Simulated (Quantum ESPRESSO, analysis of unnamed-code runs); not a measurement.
**Vibrations at N_O in MgO (Fm-3m) from displaced atoms (Quantum ESPRESSO)**

Aim: the highest vibrational modes at N_O in MgO (Fm-3m), charge −1, from forces under small displacements. Model: a cell of 54 host atoms with 1 O taken out and 1 N put in.

Main program and level: Quantum ESPRESSO 7.5; Quantum ESPRESSO plane-wave DFT, PBEsol, GBRV 1.5 PBEsol potentials; relaxation and finite-displacement force constants of a defect supercell.

## Step 1: Starting point

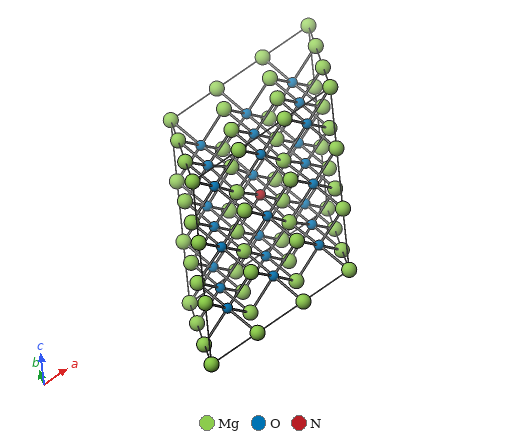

Start, viewed slightly off an axis; magnesium green, oxygen blue, nitrogen red. Bonds to atoms that aren't drawn are left out. Some periodic images of atoms are drawn too.

The cell holds 54 atoms: 27 Mg, 26 O and 1 N. Its edges and angles: a = 8.941 Å, b = 8.941 Å, c = 8.941 Å, α = 60.0°, β = 60.0°, γ = 60.0°. It derives from MgO. Nearest the centre at fractional (0.500, 0.500, 0.500): N28 at 0.04 Å, Mg47 at 2.04 Å, Mg51 at 2.07 Å, Mg33 at 2.09 Å, Mg45 at 2.10 Å, Mg29 at 2.11 Å, Mg35 at 2.13 Å, O34 at 2.95 Å. The cell carries charge −1.

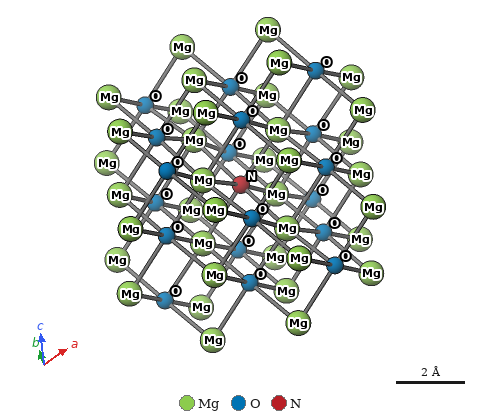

The atoms within 5 Å of the centre.

The host's cell was relaxed beforehand at this level; the supercell's shortest repeat is 8.9 Å, and it is sampled at the zone centre.

## Step 2: Relaxation

Harmonic modes want a structure without forces; the start is slightly displaced and has no symmetry.

File pw.in:

```
&CONTROL
  calculation = 'relax'
  prefix = 'pwscf'
  outdir = './tmp'
  pseudo_dir = './pseudo'
  tprnfor = .true.
  disk_io = 'low'
  nstep = 90
  forc_conv_thr = 0.00047
  etot_conv_thr = 0.0001
/
&SYSTEM
  ibrav = 0
  nat = 54
  ntyp = 3
  ecutwfc = 45
  ecutrho = 360
  nbnd = 224
  occupations = 'smearing'
  smearing = 'fd'
  degauss = 0.00073499
  tot_charge = -1
  nosym = .true.
/
&ELECTRONS
  conv_thr = 5d-08
  electron_maxstep = 100
  mixing_beta = 0.5
/
&IONS
  ion_dynamics = 'bfgs'
/
ATOMIC_SPECIES
Mg    24.3050 mg_pbesol_v1.4.uspp.F.UPF
O     15.9990 o_pbesol_v1.2.uspp.F.UPF
N     14.0070 n_pbesol_v1.2.uspp.F.UPF
CELL_PARAMETERS angstrom
   0.0000000000    6.3223203595    6.3223203595
   6.3223203595    0.0000000000    6.3223203595
   6.3223203595    6.3223203595    0.0000000000
ATOMIC_POSITIONS angstrom
Mg     0.0000184523    0.0044811831   -0.0041120678
O      2.0940812422    2.1006200581    2.0925654215
Mg     2.1083422739    2.1275433485   -0.0073830978
O      4.2055731162    4.2222278704    2.1127934250
Mg     4.2164614534    4.2009232190   -0.0004387773
O      6.3327499074    6.3021571413    2.1005758834
Mg     2.0789217787   -0.0193430661    2.0798140943
O      4.2113538727    2.0884284226    4.2189492050
Mg     4.2172315060    2.1046361557    2.0696887242
O      6.3142399661    4.2141527255    4.2165798744
Mg     6.2993683230    4.2077139405    2.0927623337
O      8.4176279207    6.3382338388    4.2027672195
Mg     4.2143924141    0.0132658480    4.2061262332
O      6.3206448302    2.1090970820    6.3232770861
Mg     6.3039445221    2.1085822233    4.2352625910
O      8.4065533091    4.2277709800    6.3241106699
Mg     8.4201384234    4.2448864879    4.2263141353
O     10.5192112656    6.3234381029    6.3309707032
Mg    -0.0028317319    2.1176837738    2.1064423600
O      2.1174488332    4.2364580785    4.2047453059
Mg     2.1104871990    4.2079306260    2.1093491460
O      4.1970723217    6.3136308355    4.2119373001
Mg     4.2283616977    6.3394986896    2.0875872029
O      6.3104007240    8.4394640307    4.1849939429
Mg     2.1004925719    2.1059808159    4.2337354643
O      4.2252212982    4.2099720384    6.3167917211
Mg     4.2111273087    4.2377331807    4.2084598655
N      6.2995443304    6.3487645395    6.3132625761
Mg     6.3075240424    6.2387653238    4.2140161296
O      8.4231067610    8.4472523960    6.3321166870
Mg     4.2145180855    2.1174658352    6.3172223162
O      6.3381022549    4.2147992462    8.4385112146
Mg     6.2255033661    4.2408812433    6.1957050507
O      8.3992305451    6.3177532063    8.4162615652
Mg     8.4420644390    6.4906771065    6.2599411209
O     10.5278414454    8.4328415385    8.4371556787
Mg    -0.0026460910    4.2117912847    4.2254171840
O      2.1152387344    6.3068152220    6.3211326397
Mg     2.1079694226    6.3065030902    4.2187778262
O      4.2020108925    8.4443414799    6.3252115482
Mg     4.2162198369    8.4208950540    4.2131010923
O      6.2923541651   10.5202294871    6.3277629565
Mg     2.0755116142    4.2275793675    6.2961289124
O      4.2262313172    6.3096379040    8.4414453456
Mg     4.2247015802    6.2070577390    6.4160065157
O      6.3439459668    8.4287734057    8.4256517352
Mg     6.3103303370    8.3566240551    6.4047143665
O      8.4216171003   10.5364327430    8.4178610333
Mg     4.2054891432    4.1957143624    8.4486165190
O      6.3200090459    6.3368091838   10.5374004681
Mg     6.2702400949    6.2978189650    8.3877431505
O      8.4298798658    8.4241314767   10.5327017734
Mg     8.4090818591    8.4176577904    8.4545713426
O     10.5271321009   10.5213891923   10.5422604941
K_POINTS gamma
```

The run is started by

```
$ OMP_NUM_THREADS=1 mpirun -n 4 pw.x -in pw.in > pw.out
```

Log:

```text
[shortened: banners, details of potentials and solvers, and blank lines are left out]
     gamma-point specific algorithms are used
     one sub-group per band group will be used
     scalapack distributed-memory algorithm (size of sub-group:  2*  2 procs)
     bravais-lattice index     =            0
     lattice parameter (alat)  =      16.8963  a.u.
     unit-cell volume          =    3410.7987 (a.u.)^3
     number of atoms/cell      =           54
     number of atomic types    =            3
     number of electrons       =       432.00
     number of Kohn-Sham states=          224
     kinetic-energy cutoff     =      45.0000  Ry
     charge density cutoff     =     360.0000  Ry
     scf convergence threshold =      5.0E-08
     mixing beta               =       0.5000
     number of iterations used =            8  plain     mixing
     energy convergence thresh.=      1.0E-04
     force convergence thresh. =      4.7E-04
     Exchange-correlation= SLA  PW   PSX  PSC
                           (   1   4  10   8   0   0   0)
     nstep                     =           90
     crystal axes: (cart. coord. in units of alat)
               a(1) = (   0.000000   0.707107   0.707107 )
               a(2) = (   0.707107   0.000000   0.707107 )
               a(3) = (   0.707107   0.707107   0.000000 )
     PseudoPot. # 1 for Mg read from file:
     mg_pbesol_v1.4.uspp.F.UPF
     Pseudo is Ultrasoft, Zval = 10.0
[...]
PseudoPot. # 2 for O  read from file:
     o_pbesol_v1.2.uspp.F.UPF
     Pseudo is Ultrasoft + core correction, Zval =  6.0
[...]
PseudoPot. # 3 for N  read from file:
     n_pbesol_v1.2.uspp.F.UPF
     Pseudo is Ultrasoft + core correction, Zval =  5.0
     atomic species   valence    mass     pseudopotential
     Mg               10.00    24.30500     Mg( 1.00)
     O                 6.00    15.99900     O ( 1.00)
     N                 5.00    14.00700     N ( 1.00)
     No symmetry found
     site n.     atom                  positions (alat units)
         1        Mg     tau(   1) = (   0.0000021   0.0005012  -0.0004599  )
         2        O      tau(   2) = (   0.2342082   0.2349395   0.2340386  )
         3        Mg     tau(   3) = (   0.2358032   0.2379507  -0.0008257  )
         4        O      tau(   4) = (   0.4703636   0.4722263   0.2363010  )
[...]
number of k points=     1  Fermi-Dirac smearing, width (Ry)=  0.0007
                       cart. coord. in units 2pi/alat
        k(    1) = (   0.0000000   0.0000000   0.0000000), wk =   2.0000000
     Dense  grid:   196575 G-vectors     FFT dimensions: ( 108, 108, 108)
     Smooth grid:    69672 G-vectors     FFT dimensions: (  75,  75,  75)
     Check: negative core charge=   -0.000002
     starting charge     422.8938, renormalised to     432.0000
     Self-consistent Calculation
     iteration #  1     ecut=    45.00 Ry     beta= 0.50
     total energy              =   -4238.79523044 Ry
     estimated scf accuracy    <      10.78182372 Ry
     iteration #  2     ecut=    45.00 Ry     beta= 0.50
     total energy              =   -4241.78592713 Ry
     estimated scf accuracy    <       1.83573156 Ry
     iteration #  3     ecut=    45.00 Ry     beta= 0.50
     total energy              =   -4241.97694943 Ry
     estimated scf accuracy    <       0.13122263 Ry
[...]
[... 67 further cycles ...]
[...]
estimated scf accuracy    <       0.00000007 Ry
     iteration #  4     ecut=    45.00 Ry     beta= 0.50
     total energy              =   -4242.07052646 Ry
     estimated scf accuracy    <       0.00000001 Ry
     iteration #  5     ecut=    45.00 Ry     beta= 0.50
     total energy              =   -4242.07052646 Ry
     estimated scf accuracy    <          9.6E-10 Ry
     iteration #  6     ecut=    45.00 Ry     beta= 0.50
     End of self-consistent calculation
          k = 0.0000 0.0000 0.0000 (  8631 PWs)   bands (ev):
   -64.4227 -64.3900 -64.3884 -64.3861 -64.3861 -64.3855 -64.3847 -64.3845
   -64.3826 -64.3125 -64.3104 -64.3102 -64.3095 -64.3094 -64.3090 -64.3084
   -64.3073 -64.3072 -64.3067 -64.3057 -64.3049 -63.8924 -63.8887 -63.8884
   -63.8881 -63.8863 -63.8861 -31.4095 -31.4094 -31.4093 -31.3935 -31.3929
[...]
the Fermi energy is    10.3719 ev
!    total energy              =   -4242.07052646 Ry
     estimated scf accuracy    <          2.0E-10 Ry
     smearing contrib. (-TS)   =       0.00000000 Ry
     internal energy E=F+TS    =   -4242.07052646 Ry
     The total energy is F=E-TS. E is the sum of the following terms:
     one-electron contribution =   -2343.22812320 Ry
     hartree contribution      =    1298.23019257 Ry
     xc contribution           =    -649.57061710 Ry
     ewald contribution        =   -2547.50197873 Ry
     convergence has been achieved in   6 iterations
     Forces acting on atoms (cartesian axes, Ry/au):
     atom    1 type  1   force =    -0.00020247   -0.00010130   -0.00003065
     atom    2 type  2   force =    -0.00021784    0.00006848   -0.00002587
     atom    3 type  1   force =    -0.00003853   -0.00009615   -0.00015460
     atom    4 type  2   force =    -0.00015078   -0.00005037    0.00003382
[...]
Total force =     0.002184     Total SCF correction =     0.000029
     Energy error            =      1.4E-05 Ry
     Gradient error          =      5.2E-04 Ry/Bohr
     number of scf cycles    =  12
     number of bfgs steps    =  11
     energy             old  =   -4242.0705127628 Ry
     energy             new  =   -4242.0705264617 Ry
     CASE: energy            _new < energy            _old
     new trust radius        =       0.0014694814 bohr
     new conv_thr            =       0.0000000005 Ry
ATOMIC_POSITIONS (angstrom)
Mg              -0.0078401189       -0.0007725997       -0.0028591140
O                2.1000550696        2.1069805728        2.1049853135
Mg               2.1015921443        2.1089086420       -0.0027111351
O                4.2058661573        4.2135185307        2.1048228873
[...]
Check: negative core charge=   -0.000002
     Self-consistent Calculation
     iteration #  1     ecut=    45.00 Ry     beta= 0.50
     total energy              =   -4242.07053207 Ry
     estimated scf accuracy    <       0.00000252 Ry
     iteration #  2     ecut=    45.00 Ry     beta= 0.50
     total energy              =   -4242.07053232 Ry
     estimated scf accuracy    <       0.00000024 Ry
     iteration #  3     ecut=    45.00 Ry     beta= 0.50
     total energy              =   -4242.07053234 Ry
     estimated scf accuracy    <       0.00000003 Ry
     iteration #  4     ecut=    45.00 Ry     beta= 0.50
     total energy              =   -4242.07053235 Ry
     estimated scf accuracy    <          4.1E-09 Ry
     iteration #  5     ecut=    45.00 Ry     beta= 0.50
     End of self-consistent calculation
          k = 0.0000 0.0000 0.0000 (  8631 PWs)   bands (ev):
   -64.4243 -64.3892 -64.3885 -64.3866 -64.3861 -64.3855 -64.3851 -64.3850
   -64.3843 -64.3126 -64.3104 -64.3101 -64.3097 -64.3095 -64.3093 -64.3091
   -64.3084 -64.3081 -64.3068 -64.3065 -64.3064 -63.8909 -63.8870 -63.8868
   -63.8867 -63.8849 -63.8847 -31.4110 -31.4110 -31.4110 -31.3937 -31.3931
[...]
the Fermi energy is    10.3719 ev
!    total energy              =   -4242.07053235 Ry
     estimated scf accuracy    <          4.7E-10 Ry
     smearing contrib. (-TS)   =       0.00000000 Ry
     internal energy E=F+TS    =   -4242.07053235 Ry
     The total energy is F=E-TS. E is the sum of the following terms:
     one-electron contribution =   -2343.22454831 Ry
     hartree contribution      =    1298.22795214 Ry
     xc contribution           =    -649.57044839 Ry
     ewald contribution        =   -2547.50348778 Ry
     convergence has been achieved in   5 iterations
     Forces acting on atoms (cartesian axes, Ry/au):
     atom    1 type  1   force =    -0.00014679   -0.00008534   -0.00001749
     atom    2 type  2   force =    -0.00017748    0.00005659    0.00001707
     atom    3 type  1   force =     0.00014101   -0.00005916   -0.00010478
     atom    4 type  2   force =    -0.00011271   -0.00004022    0.00000486
[...]
Total force =     0.001435     Total SCF correction =     0.000044
     Energy error            =      5.9E-06 Ry
     Gradient error          =      3.1E-04 Ry/Bohr
     bfgs converged in  13 scf cycles and  12 bfgs steps
     (criteria: energy <  1.0E-04 Ry, force <  4.7E-04 Ry/Bohr)
     End of BFGS Geometry Optimization
     Final energy             =   -4242.0705323496 Ry
Begin final coordinates
ATOMIC_POSITIONS (angstrom)
Mg              -0.0078401189       -0.0007725997       -0.0028591140
O                2.1000550696        2.1069805728        2.1049853135
Mg               2.1015921443        2.1089086420       -0.0027111351
O                4.2058661573        4.2135185307        2.1048228873
[...]
End final coordinates
   JOB DONE.
```

It took 3.8 min on 4 MPI ranks of Arm Neoverse V2, shared host; peak memory 1.5 GiB; 15 min of CPU time.

Step by step:

```csv
step,energy less that of the first step (eV)
0,0.0000
1,-0.6388
2,-0.9351
3,-0.9844
4,-1.0206
5,-1.0277
6,-1.0330
7,-1.0363
8,-1.0377
9,-1.0384
10,-1.0388
11,-1.0389
12,-1.0390
```

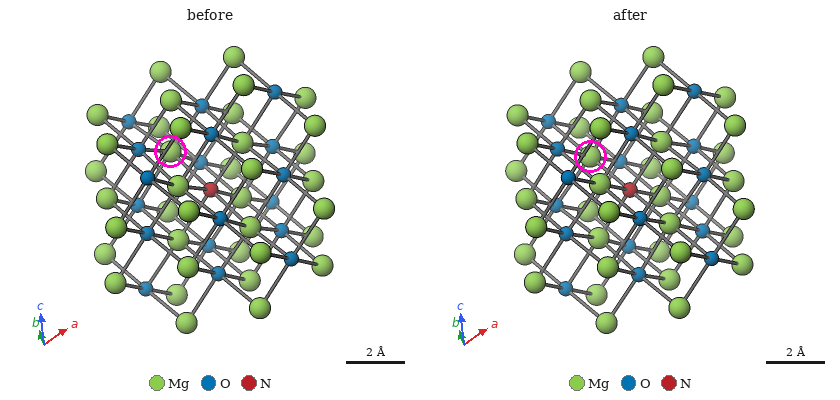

Before and after: the atoms that start within 5 Å of the centre. Mg35, which moves most, is ringed if it is among them.

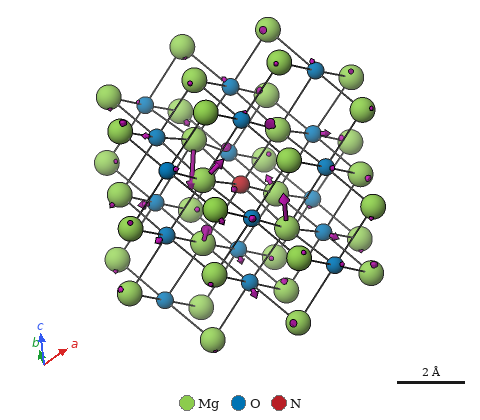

Displacements in the relaxation near the centre, exaggerated; the longest in the cell stands for 0.19 Å.

The atoms that moved most (Å):

```csv
atom,dx,dy,dz,length
Mg35,-0.074,-0.170,0.059,0.194
Mg33,0.088,0.025,0.124,0.154
Mg45,0.034,0.113,-0.097,0.153
Mg29,0.006,0.083,0.050,0.097
Mg47,0.004,0.019,-0.085,0.087
O34,0.049,0.004,0.037,0.062
O16,0.042,-0.041,-0.005,0.059
O26,-0.046,-0.024,0.003,0.052
```

First to last step the energy falls by 1.039 eV; the largest move, 0.19 Å, is that of Mg35.

## Step 3: Displaced atoms

Forces at +u and −u give one row of force constants by a central difference; the threshold is tighter, since small differences of forces are read.

7 atoms, the light atom and those nearest to it (N28, Mg29, Mg33, Mg35, Mg45, Mg47 and Mg51) are moved by ±0.015 Å along x, y and z, one at a time: 42 runs. The first:

File pw.in:

```
&CONTROL
  calculation = 'scf'
  prefix = 'pwscf'
  outdir = './tmp'
  pseudo_dir = './pseudo'
  tprnfor = .true.
  disk_io = 'low'
/
&SYSTEM
  ibrav = 0
  nat = 54
  ntyp = 3
  ecutwfc = 45
  ecutrho = 360
  nbnd = 224
  occupations = 'smearing'
  smearing = 'fd'
  degauss = 0.00073499
  tot_charge = -1
  nosym = .true.
/
&ELECTRONS
  conv_thr = 1d-09
  electron_maxstep = 100
  mixing_beta = 0.5
  startingpot = 'file'
  startingwfc = 'file'
/
ATOMIC_SPECIES
Mg    24.3050 mg_pbesol_v1.4.uspp.F.UPF
O     15.9990 o_pbesol_v1.2.uspp.F.UPF
N     14.0070 n_pbesol_v1.2.uspp.F.UPF
CELL_PARAMETERS angstrom
   0.0000000000    6.3223203595    6.3223203595
   6.3223203595    0.0000000000    6.3223203595
   6.3223203595    6.3223203595    0.0000000000
ATOMIC_POSITIONS angstrom
Mg    -0.0078401189   -0.0007725997   -0.0028591140
O      2.1000550696    2.1069805728    2.1049853135
[... 25 atom lines left out ...]
N      6.3288986522    6.3207410051    6.3193683232
Mg     6.3139431563    6.3212805296    4.2644820078
[... 3 atom lines left out ...]
Mg     6.3137997919    4.2663754652    6.3194767614
[... 1 atom line left out ...]
Mg     8.3682554867    6.3211583456    6.3190161589
[... 11 atom lines left out ...]
Mg     6.3140199482    8.3759108533    6.3195796087
[... 3 atom lines left out ...]
Mg     6.3135542518    6.3218224467    8.3742598509
[... 2 atom lines left out ...]
O     10.5284665928   10.5356069811   10.5340432309
K_POINTS gamma
```

Log:

```text
[shortened: banners, details of potentials and solvers, and blank lines are left out]
[banner, memory and clock lines left out]
     gamma-point specific algorithms are used
     one sub-group per band group will be used
     bravais-lattice index     =            0
     lattice parameter (alat)  =      16.8963  a.u.
     unit-cell volume          =    3410.7987 (a.u.)^3
     number of atoms/cell      =           54
     number of atomic types    =            3
     number of electrons       =       432.00
     number of Kohn-Sham states=          224
     kinetic-energy cutoff     =      45.0000  Ry
     charge density cutoff     =     360.0000  Ry
     scf convergence threshold =      1.0E-09
     mixing beta               =       0.5000
     number of iterations used =            8  plain     mixing
     Exchange-correlation= SLA  PW   PSX  PSC
                           (   1   4  10   8   0   0   0)
     crystal axes: (cart. coord. in units of alat)
[...]
Check: negative core charge=   -0.000002
     The initial density is read from file :
     ./tmp/pwscf.save/charge-density
     Self-consistent Calculation
     iteration #  1     ecut=    45.00 Ry     beta= 0.50
     total energy              =   -4242.06734645 Ry
     estimated scf accuracy    <       0.01498637 Ry
     iteration #  2     ecut=    45.00 Ry     beta= 0.50
[...]
total energy              =   -4242.07038083 Ry
     estimated scf accuracy    <          7.6E-09 Ry
     iteration #  8     ecut=    45.00 Ry     beta= 0.50
[...]
k = 0.0000 0.0000 0.0000 (  8631 PWs)   bands (ev):
   -64.4243 -64.3900 -64.3894 -64.3881 -64.3874 -64.3851 -64.3840 -64.3831
[...]
the Fermi energy is    10.3724 ev
!    total energy              =   -4242.07038083 Ry
     estimated scf accuracy    <          9.2E-10 Ry
[...]
convergence has been achieved in   8 iterations
     Forces acting on atoms (cartesian axes, Ry/au):
     atom    1 type  1   force =    -0.00028318   -0.00008643   -0.00001595
[...]
Total force =     0.011774     Total SCF correction =     0.000085
```

Run time: 19 s. Hardware: 4 MPI ranks; peak memory 1.3 GiB; 77 s of CPU time.

Force on N28 when it is itself moved (eV/Å):

```csv
move,Fx,Fy,Fz
−x,0.2634,0.0067,0.0002
+x,-0.2711,0.0066,0.0002
−y,-0.0038,0.2739,0.0002
+y,-0.0039,-0.2605,0.0002
−z,-0.0038,0.0067,0.2673
+z,-0.0038,0.0066,-0.2669
```

The 42 runs took 15 min together.

## Step 4: The modes

The force constants among the moved atoms are symmetrised, corrected on the diagonal by the sum over all atoms, weighted by the masses and diagonalised.

Frequencies (cm⁻¹): 276, 276, 276, 283, 283, 283, 322, 322, 322, 350, 350, 383, 383, 383, 402, 402, 402, 485, 619, 619, 619.

The highest, neighbours within 1.3 cm⁻¹ together:

```csv
mode (cm⁻¹),modes,mostly on,share
619,3,N28,0.87
485,1,6 Mg atoms,1.00
402,3,6 Mg atoms,1.00
383,3,6 Mg atoms,0.98
350,2,6 Mg atoms,1.00
```

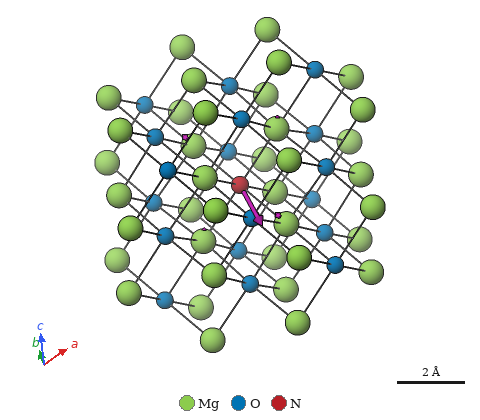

Displacements in the mode at 619 cm⁻¹; arrows are exaggerated.

With one mass changed (modes that lie mostly on that atom and can be followed):

```csv
atom,new mass (u),mode (cm⁻¹),with the new mass (cm⁻¹),old over new
N28,15.000,619,601,1.030
N28,15.000,619,601,1.030
N28,15.000,619,601,1.030
```

## Step 5: Results

* atoms displaced: 7
* highest modes: 619 (3 modes), 485, 402 (3 modes), 383 (3 modes) cm⁻¹
* highest mode lies on: N28, share 0.87

In words: The highest mode lies at 619 cm⁻¹, with a share of 0.87 on N28. In the relaxed cell the nearest neighbours of N28 are Mg35 at 2.05 Å, Mg33 at 2.05 Å and Mg29 at 2.05 Å. A mass of 15.00 u on N28 moves the 619 cm⁻¹ mode to 601 cm⁻¹, a ratio of 1.030 against 1.035 for the atom alone on a fixed wall. The host's spectrum isn't part of this session; modes inside it are discrete here only because the other atoms are held. The runs told in this session's steps took 19 min of wall time together, on 4 MPI ranks. Limits: harmonic modes at zero temperature, one cell at the zone centre, and PBEsol's own bond lengths, which move frequencies by a few per cent; hydrogen in a bridge or a short hydrogen bond is strongly anharmonic, and modes on the outer displaced atoms depend on the cut.

[Logs are printed without paths, hosts, clocks, repeated set-up lines and the standing remarks that a program may print on its own settings, such as how far it seeks lower states.]

[Hosts, paths, dates, database ids (printed as entryN), source tags and the programs' standing remarks are cut or masked in the printed files.]
